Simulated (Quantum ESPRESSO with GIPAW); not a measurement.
# MoS2: 33S against the spacing of the layers: the anisotropy

Each layer is held rigid, and the layers are moved apart or together. GIPAW with PBEsol and plane-wave PAW files from pslibrary 1.0.0 recipes (Mo spn, S n), cutoffs 55 and 330 Ry, a 10×10×3 mesh in every shielding run (Quantum ESPRESSO with GIPAW, a patched development version), without spin-orbit coupling. The atoms are held where the series puts them. The cells were built for this series from an entry of the Crystallography Open Database for this compound, not from a prototype; it need not be the form that is stable at ambient conditions. σ∥ is along the axis of the site, [001].

One member of the series, MoS2 (P6_3/mmc) at 6.347 Å, as used in the shielding run:

```
Mo S
1.0
     3.16900    0.00000    0.00000
    -1.58450    2.74444    0.00000
     0.00000    0.00000   12.69372
Mo S
2 4
Cartesian
  1.5845 0.9148 9.5203
  0.0000 1.8296 3.1734
  1.5845 0.9148 4.7386
  0.0000 1.8296 11.0854
  1.5845 0.9148 1.6083
  0.0000 1.8296 7.9551
```

| spacing (Å) | mean bond at S (Å) | σ∥ − σ⊥ of S (ppm) |
| --- | --- | --- |
| 5.546 | 2.4077 | -211.17 |
| 5.792 | 2.4077 | -277.45 |
| 5.977 | 2.4077 | ? |
| 6.162 | 2.4077 | -318.56 |
| 6.347 | 2.4077 | -323.32 |
| 6.593 | 2.4077 | -321.62 |
| 6.901 | 2.4077 | -314.59 |
| 7.394 | 2.4077 | -304.33 |
| 8.011 | 2.4077 | -298.63 |

**Task.** Fit σ∥ − σ⊥ of S against x, the spacing in Å; judge whether a straight line is enough, and predict the withheld row (x = 5.977 Å).

1. The 8 known rows give Σx = 52.746, Σy = -2369.67, Σx² = 352.498840 and Σxy = -15727.18518.

2. Slope b = (nΣxy − ΣxΣy)/(nΣx² − (Σx)²) = -21.846 and intercept a = (Σy − bΣx)/n = -152.174 ppm.

3. Residuals y − a − bx, in the order of the table: +62.16, +1.25, -31.77, -32.49, -25.42, -11.66, +9.37, +28.55 ppm; r.m.s. 31 ppm, R² = 0.229. They bend, and a quadratic term takes much of them away: y = 1873.3170 − 628.8133 x + 44.85456 x², r.m.s. 16 ppm. Neither form follows the rows closely: the misfit is over a tenth of their range. The parabola has its minimum at x = 7.01, inside the range, and the rows turn too.

4. At x = 5.977 Å, inside the fitted range, the line gives -282.75 ppm and the parabola -282.69 ppm.

5. The run gives -304.73 ppm. The line misses by +21.98 ppm, the parabola by +22.04 ppm; that is within twice the r.m.s. of the parabola. Verdict: the parabola fits better, but on this row the two forms can't be told apart.

Between neighbouring rows of the full table the slope is -27 ppm for 0.1 Å at the low end and +0.92 at the high end. The tensors are without the macroscopic shape term.

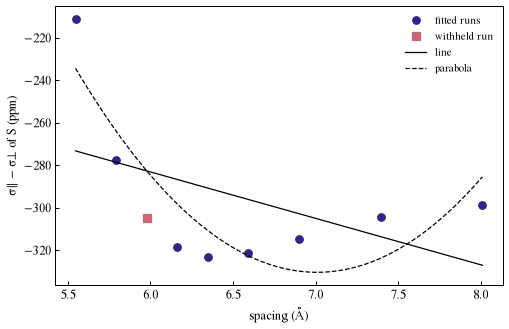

σ∥ − σ⊥ of S against spacing.

Measured cost of this study's runs, whether or not they are used above (PBEsol, MoS2, 6 atoms, cutoff 55 Ry), on shared hosts:

| program | run | k-mesh | hardware | runs | wall time |
| --- | --- | --- | --- | --- | --- |
| Quantum ESPRESSO's pw.x | SCF | 6×6×2 | 4 MPI ranks of Arm Neoverse V1 | 4 | 31 to 50 s each |
| Quantum ESPRESSO's pw.x | SCF | 10×10×3 | 4 MPI ranks of Arm Neoverse V1 | 4 | 70 to 84 s each |
| Quantum ESPRESSO's gipaw.x | NMR shieldings | 10×10×3 | 4 MPI ranks of Arm Neoverse V1 | 4 | 12 to 15 min each |
| Quantum ESPRESSO's pw.x | SCF | 6×6×2 | 4 MPI ranks of AMD EPYC 7R13 (Zen 3) | 1 | 45 s |
| Quantum ESPRESSO's pw.x | SCF | 10×10×3 | 4 MPI ranks of AMD EPYC 7R13 (Zen 3) | 1 | 2 min |
| Quantum ESPRESSO's gipaw.x | NMR shieldings | 10×10×3 | 4 MPI ranks of AMD EPYC 7R13 (Zen 3) | 1 | 10 min |
| Quantum ESPRESSO's pw.x | SCF | 6×6×2 | 4 MPI ranks of Arm Neoverse N1 | 1 | 62 s |
| Quantum ESPRESSO's pw.x | SCF | 10×10×3 | 4 MPI ranks of Arm Neoverse N1 | 1 | 2 min |
| Quantum ESPRESSO's gipaw.x | NMR shieldings | 10×10×3 | 4 MPI ranks of Arm Neoverse N1 | 1 | 21 min |
| Quantum ESPRESSO's pw.x | SCF | 6×6×2 | 4 MPI ranks of Arm Neoverse V2 | 3 | 24 to 27 s each |
| Quantum ESPRESSO's pw.x | SCF | 10×10×3 | 4 MPI ranks of Arm Neoverse V2 | 3 | 51 to 63 s each |
| Quantum ESPRESSO's gipaw.x | NMR shieldings | 10×10×3 | 4 MPI ranks of Arm Neoverse V2 | 3 | 9.7 to 10 min each |

Each time is that of one step. Some steps read the files of earlier runs, which need not all be listed here.

[Logs are printed without paths, hosts, clocks, repeated set-up lines and the standing remarks that a program may print on its own settings, such as how far it seeks lower states.]

[Hosts, paths, dates, database ids (printed as entryN), source tags and the programs' standing remarks are cut or masked in the printed files.]

[This study's Quantum ESPRESSO runs used a patched development version (8.0dev).]
